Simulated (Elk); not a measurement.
# Optical spectrum of AlP, level by level, part 2 of 2

Aim: to see which settings the spectrum of AlP depends on, and what each costs. The cell comes from an older database entry, whose edges can differ from later determinations, mostly by under a per cent.

Elk 11.2.3 (patched build); DFT, PBE, all-electron APW+lo, Dirac cores, scalar-relativistic bands, independent-particle optical response without local fields.

So far. Step 8 (Scissors of 1.5 eV): ε∞ goes from 8.59 to 6.85 and the main peak goes from 4.51 to 6.01 eV, at about the same cost with the bands' step included (this step alone took 1 s, against 1 s). Step 8 (Scissors of 1.5 eV): The Im ε (base run) has its highest peak at 4.51 eV. 

The database entry behind the starting cell differs from later determinations by our own check (0.1 to 0.3 % short, probably kX units), so it need not match the best structure at ambient conditions.

**9. Scissors of 2 eV**

elk.in reads:

```
tasks
  121

optcomp
  1 1

xctype
  20

nempty
  12

lorbcnd
  .true.

rgkmax
  7.0

swidth
  0.0055124

wplot
  400 100 0
  0.0 0.51449

scissor
  0.073499

sppath
  './'

avec
  0.000000000000 5.150448552668 5.150448552668
  5.150448552668 0.000000000000 5.150448552668
  5.150448552668 5.150448552668 0.000000000000

atoms
  2
  'P.in'
  1
  0.750000000000 0.750000000000 0.750000000000   0.000 0.000 0.000
  'Al.in'
  1
  0.000000000000 0.000000000000 0.000000000000   0.000 0.000 0.000

ngridk
  11 11 11
```

Command:

```
OMP_NUM_THREADS=4 elk
```

The log of the run:

```text
┌─────────────────────────────────┐
│ Elk code version 11.2.3 started │
└─────────────────────────────────┘

Info(readinput): the functional depends on the density's gradient
 muffin-tin radial points multiplied by    2.00000
 (not where nrmtscf is given)

┌────────────────────┐
│ Current task : 121 │
└────────────────────┘

Info(findsymcrys): atomic basis shift (lattice) :
  0.2500000000      0.2500000000      0.2500000000
See GEOMETRY.OUT for new atomic positions

Info(dielectric):
 dielectric tensor written to EPSILON_ij.OUT
 optical conductivity written to SIGMA_ij.OUT
 for components
  i = 1, j = 1

┌──────────────────┐
│ Elk code stopped │
└──────────────────┘
```

The job ended after 1.1 s (4 threads of Arm Neoverse V2, shared host; peak memory 0.04 GiB; 4.2 s of CPU time).

This step gave:

* electronic dielectric constant ε∞, mean over x, y and z (by symmetry where fewer were run): 6.439
* main peak of Im epsilon, first axis: 6.508 eV

The runs together. Table of Im ε by photon energy; read off at these points:

```
photon energy (eV)  base run  scissors of 2 eV
              0.00         0                 0
              0.50    0.0493            0.0167
              1.00     0.106            0.0346
              1.50     0.182            0.0550
              2.00     0.300            0.0799
              2.50     0.518             0.112
              3.00      1.08             0.157
              3.50      4.22             0.223
              4.00      14.3             0.334
              4.50      26.0             0.547
              5.00      19.0              1.10
              5.50      14.8              4.25
              5.63      16.7              7.07
              6.00      8.51              14.3
              6.50      7.56              26.0
              7.00      4.97              19.0
              7.50      4.65              14.8
              8.00      3.83              8.52
              8.50      2.24              7.58
              9.00      2.14              4.98
              9.50      1.68              4.66
             10.00      1.40              3.83
             10.50      1.07              2.25
             11.00     0.712              2.14
             11.50     0.622              1.68
             12.00     0.639              1.41
             12.50     0.453              1.08
             13.00     0.342             0.716
             13.50     0.333             0.625
```

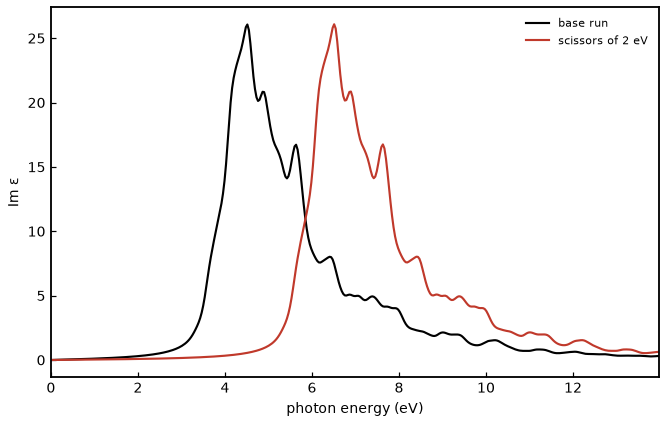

Im ε, plotted against photon energy.

ε∞ goes from 8.59 to 6.44 and the main peak goes from 4.51 to 6.51 eV, at about the same cost with the bands' step included (this step alone took 1.1 s, against 1 s).

The Im ε (base run) has its highest peak at 4.51 eV. 

**10. Scissors of 3 eV**

Changes to elk.in since step 9:

```diff
@@ -26,3 +26,3 @@
 scissor
-  0.073499
+  0.110248
```

Command:

```
OMP_NUM_THREADS=4 elk
```

The log of the run:

```text
┌─────────────────────────────────┐
│ Elk code version 11.2.3 started │
└─────────────────────────────────┘

Info(readinput): the functional depends on the density's gradient
 muffin-tin radial points multiplied by    2.00000
 (not where nrmtscf is given)

┌────────────────────┐
│ Current task : 121 │
└────────────────────┘

Info(findsymcrys): atomic basis shift (lattice) :
  0.2500000000      0.2500000000      0.2500000000
See GEOMETRY.OUT for new atomic positions

Info(dielectric):
 dielectric tensor written to EPSILON_ij.OUT
 optical conductivity written to SIGMA_ij.OUT
 for components
  i = 1, j = 1

┌──────────────────┐
│ Elk code stopped │
└──────────────────┘
```

The job ended after 1.1 s (4 threads; peak memory 0.04 GiB; 4.2 s of CPU time).

Read-outs, printed or worked out from the files:

- electronic dielectric constant ε∞, mean over x, y and z (by symmetry where fewer were run): 5.772
- main peak of Im epsilon, first axis: 7.510 eV

The runs together. The Im ε by photon energy; read off at these points:

```
photon energy (eV)  base run  scissors of 3 eV
               0.0         0                 0
               1.0     0.106            0.0227
               2.0     0.300            0.0504
               3.0      1.08            0.0912
               4.0      14.3             0.165
               4.5      26.0             0.231
               5.0      19.0             0.340
               5.6      16.6             0.620
               6.0      8.51              1.11
               7.0      4.97              14.3
               7.5      4.65              26.0
               8.0      3.83              19.0
               9.0      2.14              8.52
              10.0      1.40              4.98
              11.0     0.712              3.84
              12.0     0.639              2.15
              13.0     0.342              1.41
```

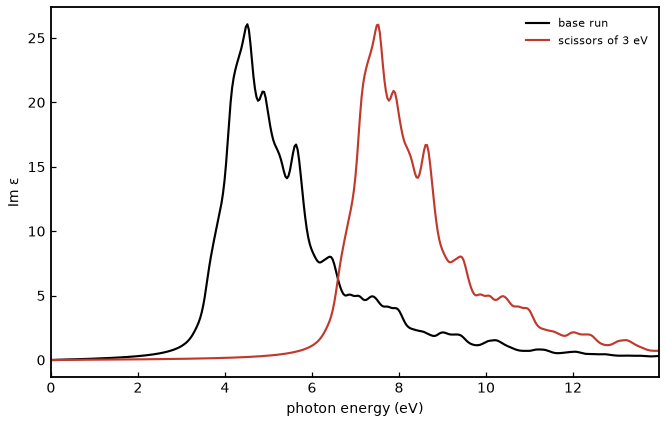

Im ε against photon energy.

ε∞ goes from 8.59 to 5.77 and the main peak goes from 4.51 to 7.51 eV, at about the same cost with the bands' step included (this step alone took 1.1 s, against 1 s).

The Im ε (base run) has its highest peak at 4.51 eV. 

**11. RPA with local fields**

Local fields let the induced charge screen the field inside the cell, which as a rule lowers ε, most along directions where the density is uneven.

This step: DFT, PBE, all-electron APW+lo, Dirac cores, scalar-relativistic bands, RPA, optical limit (Elk 11.2.3 (patched build)).

Changes to elk.in since step 10:

```diff
@@ -1,3 +1,9 @@
 tasks
-  121
+  320
+
+fxctype
+  1
+
+gmaxrf
+  2.0
 
@@ -25,5 +31,2 @@
 
-scissor
-  0.110248
-
 sppath
```

Command:

```
OMP_NUM_THREADS=4 elk
```

The log of the run:

```text
┌─────────────────────────────────┐
│ Elk code version 11.2.3 started │
└─────────────────────────────────┘

Info(readinput): the functional depends on the density's gradient
 muffin-tin radial points multiplied by    2.00000
 (not where nrmtscf is given)

┌────────────────────┐
│ Current task : 320 │
└────────────────────┘

Info(findsymcrys): atomic basis shift (lattice) :
  0.2500000000      0.2500000000      0.2500000000
See GEOMETRY.OUT for new atomic positions

Info(tddftlr):
 Dielectric tensor written to EPSILON_TDDFT_ij.OUT
 Inverse written to EPSINV_TDDFT_ij.OUT
 Macroscopic part written to EPSM_TDDFT_ij.OUT
 for components
  i = 1, j = 1

 Faraday angle parameters Δδ and Δβ written to FARADAY.OUT
 MOKE Kerr angle written to KERR_TDDFT.OUT
 Magnetic linear dichroism (MLD) spectrum written to MLD.OUT

 Note that the q-vector is zero and therefore the head of the
 tensor is a 3 × 3 matrix and the wings are 3 × ngrf matrices

┌──────────────────┐
│ Elk code stopped │
└──────────────────┘
```

The job ended after 69 s (4 threads; peak memory 0.05 GiB).

This step gave:

| Item | Value |
| --- | --- |
| electronic dielectric constant ε∞, mean over x, y and z (by symmetry where fewer were run) | 7.602 |
| main peak of Im epsilon, first axis | 4.534 eV |

The runs together. Table of Im ε by photon energy; read off at these points:

```
photon energy (eV)  base run  RPA with local fields
              0.00         0                      -
              0.50    0.0493                 0.0413
              1.00     0.106                 0.0889
              1.50     0.182                  0.152
              2.00     0.300                  0.250
              2.50     0.518                  0.433
              3.00      1.08                  0.907
              3.50      4.22                   3.61
              4.00      14.3                   11.4
              4.50      26.0                   20.7
              5.00      19.0                   16.1
              5.50      14.8                   11.6
              5.63      16.7                   13.7
              6.00      8.51                   8.01
              6.50      7.56                   6.96
              7.00      4.97                   4.53
              7.50      4.65                   4.62
              8.00      3.83                   4.20
              8.50      2.24                   2.46
              9.00      2.14                   2.20
              9.50      1.68                   2.28
             10.00      1.40                   1.47
             10.50      1.07                   1.66
             11.00     0.712                  0.979
             11.50     0.622                  0.953
             12.00     0.639                  0.801
             12.50     0.453                  0.657
             13.00     0.342                  0.508
             13.50     0.333                  0.469
```

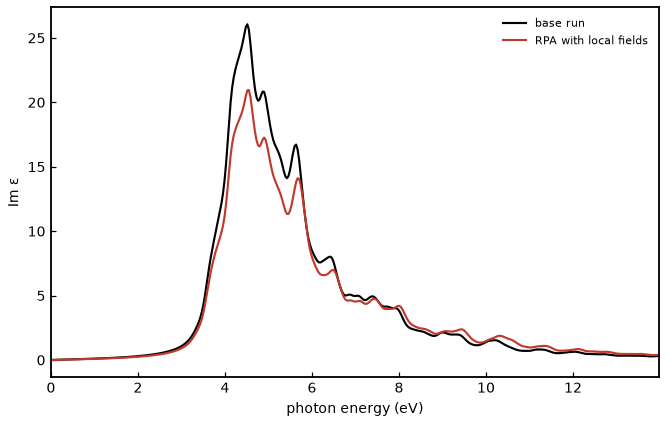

Im ε against photon energy.

ε∞ goes from 8.59 to 7.60 and the main peak goes from 4.51 to 4.53 eV, at 5.9 times the base run's time with the bands' step included (this step alone took 69 s, against 1 s).

The Im ε (base run) has its highest peak at 4.51 eV. 

**12. RPA with local fields with scissors of 0.5 eV**

The induced potential is part of this response.

Changes to elk.in since step 11:

```diff
@@ -31,2 +31,5 @@
 
+scissor
+  0.018375
+
 sppath
```

Command:

```
OMP_NUM_THREADS=4 elk
```

The log of the run:

```text
┌─────────────────────────────────┐
│ Elk code version 11.2.3 started │
└─────────────────────────────────┘

Info(readinput): the functional depends on the density's gradient
 muffin-tin radial points multiplied by    2.00000
 (not where nrmtscf is given)

┌────────────────────┐
│ Current task : 320 │
└────────────────────┘

Info(findsymcrys): atomic basis shift (lattice) :
  0.2500000000      0.2500000000      0.2500000000
See GEOMETRY.OUT for new atomic positions

Info(tddftlr):
 Dielectric tensor written to EPSILON_TDDFT_ij.OUT
 Inverse written to EPSINV_TDDFT_ij.OUT
 Macroscopic part written to EPSM_TDDFT_ij.OUT
 for components
  i = 1, j = 1

 Faraday angle parameters Δδ and Δβ written to FARADAY.OUT
 MOKE Kerr angle written to KERR_TDDFT.OUT
 Magnetic linear dichroism (MLD) spectrum written to MLD.OUT

 Note that the q-vector is zero and therefore the head of the
 tensor is a 3 × 3 matrix and the wings are 3 × ngrf matrices

┌──────────────────┐
│ Elk code stopped │
└──────────────────┘
```

Wall time 71 s (4 threads); peak memory 0.06 GiB; 4.4 min of CPU time.

This step gave:

```
electronic dielectric constant ε∞, mean over x, y and z (by symmetry where fewer were run) : 7.036
main peak of Im epsilon, first axis                                                        : 5.034 eV
```

The runs together. Im ε against photon energy; read off at these points:

```
photon energy (eV)  base run  RPA with local fields with scissors of 0.5 eV
               0.0         0                                              -
               1.0     0.106                                         0.0643
               2.0     0.300                                          0.167
               3.0      1.08                                          0.443
               4.0      14.3                                           3.64
               4.5      26.0                                           11.4
               5.0      19.0                                           20.8
               5.6      16.6                                           14.5
               6.0      8.51                                           11.7
               7.0      4.97                                           7.02
               8.0      3.83                                           4.65
               9.0      2.14                                           2.48
              10.0      1.40                                           2.31
              11.0     0.712                                           1.69
              12.0     0.639                                          0.967
              13.0     0.342                                          0.667
```

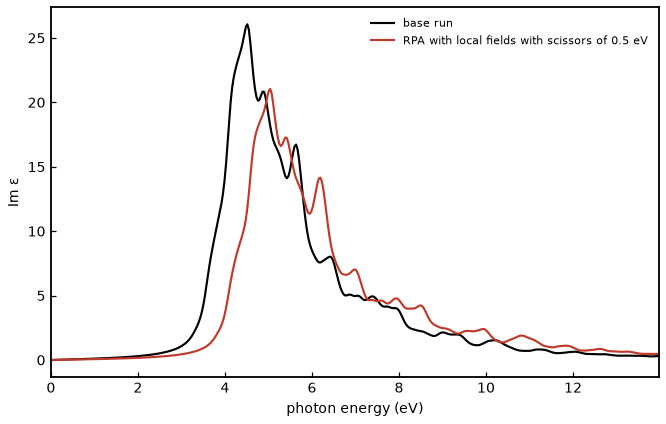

Im ε, plotted against photon energy.

ε∞ goes from 8.59 to 7.04 and the main peak goes from 4.51 to 5.03 eV, at 6.0 times the base run's time with the bands' step included (this step alone took 71 s, against 1 s). Kernel and scissors change together here, so their effects are mixed.

**13. RPA with local fields with scissors of 1 eV**

Changes to elk.in since step 12:

```diff
@@ -32,3 +32,3 @@
 scissor
-  0.018375
+  0.036749
```

Command:

```
OMP_NUM_THREADS=4 elk
```

The log of the run:

```text
┌─────────────────────────────────┐
│ Elk code version 11.2.3 started │
└─────────────────────────────────┘

Info(readinput): the functional depends on the density's gradient
 muffin-tin radial points multiplied by    2.00000
 (not where nrmtscf is given)

┌────────────────────┐
│ Current task : 320 │
└────────────────────┘

Info(findsymcrys): atomic basis shift (lattice) :
  0.2500000000      0.2500000000      0.2500000000
See GEOMETRY.OUT for new atomic positions

Info(tddftlr):
 Dielectric tensor written to EPSILON_TDDFT_ij.OUT
 Inverse written to EPSINV_TDDFT_ij.OUT
 Macroscopic part written to EPSM_TDDFT_ij.OUT
 for components
  i = 1, j = 1

 Faraday angle parameters Δδ and Δβ written to FARADAY.OUT
 MOKE Kerr angle written to KERR_TDDFT.OUT
 Magnetic linear dichroism (MLD) spectrum written to MLD.OUT

 Note that the q-vector is zero and therefore the head of the
 tensor is a 3 × 3 matrix and the wings are 3 × ngrf matrices

┌──────────────────┐
│ Elk code stopped │
└──────────────────┘
```

It took 70 s on 4 threads; peak memory 0.05 GiB; 4.4 min of CPU time.

Numbers from this step:

```
electronic dielectric constant ε∞, mean over x, y and z (by symmetry where fewer were run) : 6.566
main peak of Im epsilon, first axis                                                        : 5.533 eV
```

The runs together. Im ε against photon energy; read off at these points:

```
photon energy (eV)  base run  RPA with local fields with scissors of 1 eV
              0.00         0                                            -
              0.50    0.0493                                       0.0230
              1.00     0.106                                       0.0483
              1.50     0.182                                       0.0787
              2.00     0.300                                        0.119
              2.50     0.518                                        0.177
              3.00      1.08                                        0.271
              3.50      4.22                                        0.450
              4.00      14.3                                        0.924
              4.50      26.0                                         3.65
              5.00      19.0                                         11.4
              5.50      14.8                                         20.8
              5.63      16.7                                         19.3
              6.00      8.51                                         16.2
              6.50      7.56                                         11.7
              7.00      4.97                                         8.07
              7.50      4.65                                         7.04
              8.00      3.83                                         4.59
              8.50      2.24                                         4.68
              9.00      2.14                                         4.27
              9.50      1.68                                         2.50
             10.00      1.40                                         2.24
             10.50      1.07                                         2.34
             11.00     0.712                                         1.50
             11.50     0.622                                         1.71
             12.00     0.639                                         1.00
             12.50     0.453                                        0.980
             13.00     0.342                                        0.821
             13.50     0.333                                        0.676
```

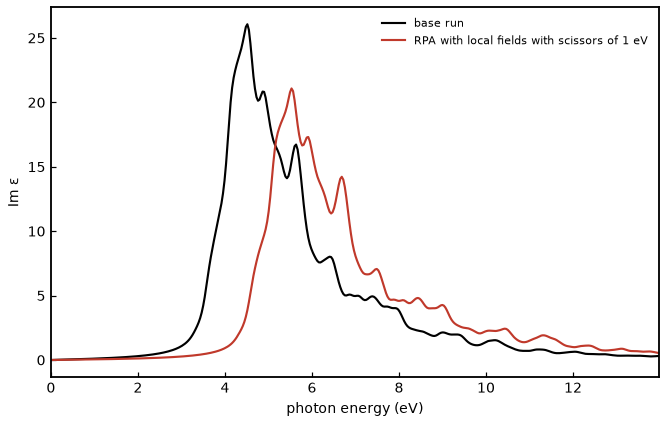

Im ε, plotted against photon energy.

ε∞ goes from 8.59 to 6.57 and the main peak goes from 4.51 to 5.53 eV, at 6.0 times the base run's time with the bands' step included (this step alone took 70 s, against 1 s). Kernel and scissors change together here, so their effects are mixed.

**14. The ladder**

Times include the step that made the bands; memory is that of the last step alone.

Times are for 4 threads of Arm Neoverse V2, shared host. The series side by side:

```
no.                                            run  electronic dielectric constant ε∞, mean over x, y and z (by symmetry where fewer were run)  main peak of Im epsilon, first axis (eV)  time  memory (GiB)
  1                          independent particles                                                                                       8.591                                     4.509  14 s          0.04
  2                            scissors of 0.25 eV                                                                                       8.230                                     4.758  14 s          0.04
  3                             scissors of 0.5 eV                                                                                       7.902                                     5.008  14 s          0.04
  4                            scissors of 0.75 eV                                                                                       7.604                                     5.259  14 s          0.04
  5                               scissors of 1 eV                                                                                       7.331                                     5.509  14 s          0.04
  6                             scissors of 1.5 eV                                                                                       6.850                                     6.009  14 s          0.04
  7                               scissors of 2 eV                                                                                       6.439                                     6.508  14 s          0.04
  8                               scissors of 3 eV                                                                                       5.772                                     7.510  14 s          0.04
  9                          RPA with local fields                                                                                       7.602                                     4.534  82 s          0.05
 10  RPA with local fields with scissors of 0.5 eV                                                                                       7.036                                     5.034  83 s          0.06
 11    RPA with local fields with scissors of 1 eV                                                                                       6.566                                     5.533  82 s          0.05
```

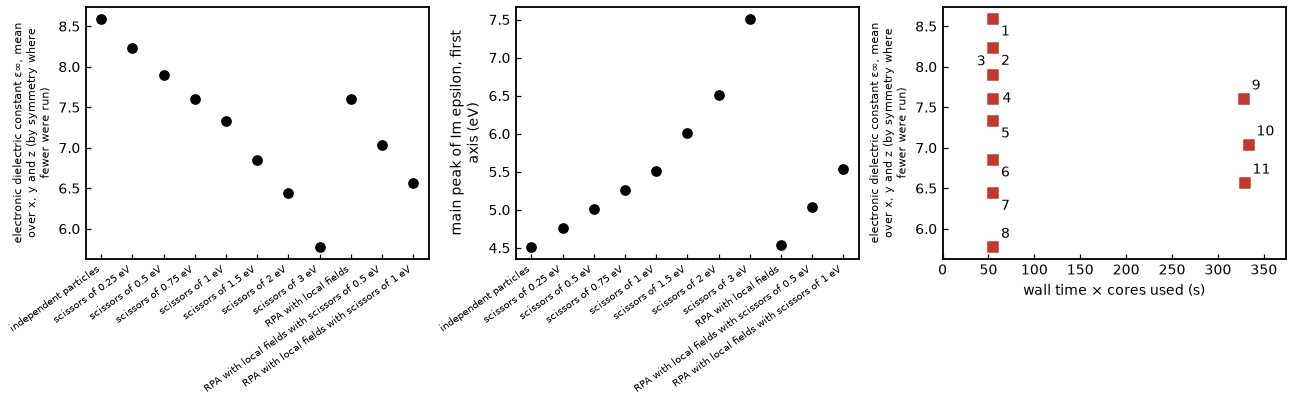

The series as plots; the last panel sets the first result against cost, with the runs numbered as in the table.

**15. Summary of results**

| Item | Value |
| --- | --- |
| electronic dielectric constant ε∞, mean over x, y and z (by symmetry where fewer were run) (independent particles) | 8.59 |
| main peak of Im epsilon, first axis | 4.51 eV |

**Reading.** ε∞ moves most in “scissors of 3 eV” (-33 %), “scissors of 2 eV” (-25 %) and “RPA with local fields with scissors of 1 eV” (-24 %). On the mesh the gap is 1.63 eV and the least direct gap 3.34 eV, so on this mesh the band edges lie at different points. Across the runs of step 14 the electronic dielectric constant ε∞, mean over x, y and z (by symmetry where fewer were run) runs from 5.77 (scissors of 3 eV) to 8.59 (independent particles), while the wall time spans a factor of 6.0. In the base spectrum excitons and phonon-assisted transitions are missing, and so are local fields; PBE gaps are as a rule too small, which pulls the onset down and ε∞ up. The sum runs over mesh points, so small or evenly spaced maxima can still be ripples of the mesh.

[Machine, clock and banner lines and Python warnings are left out of the logs.]

[Logs are printed without paths, hosts, clocks, repeated set-up lines and the standing remarks that a program may print on its own settings, such as how far it seeks lower states.]

[Hosts, paths, dates, database ids (printed as entryN), source tags and the programs' standing remarks are cut or masked in the printed files.]
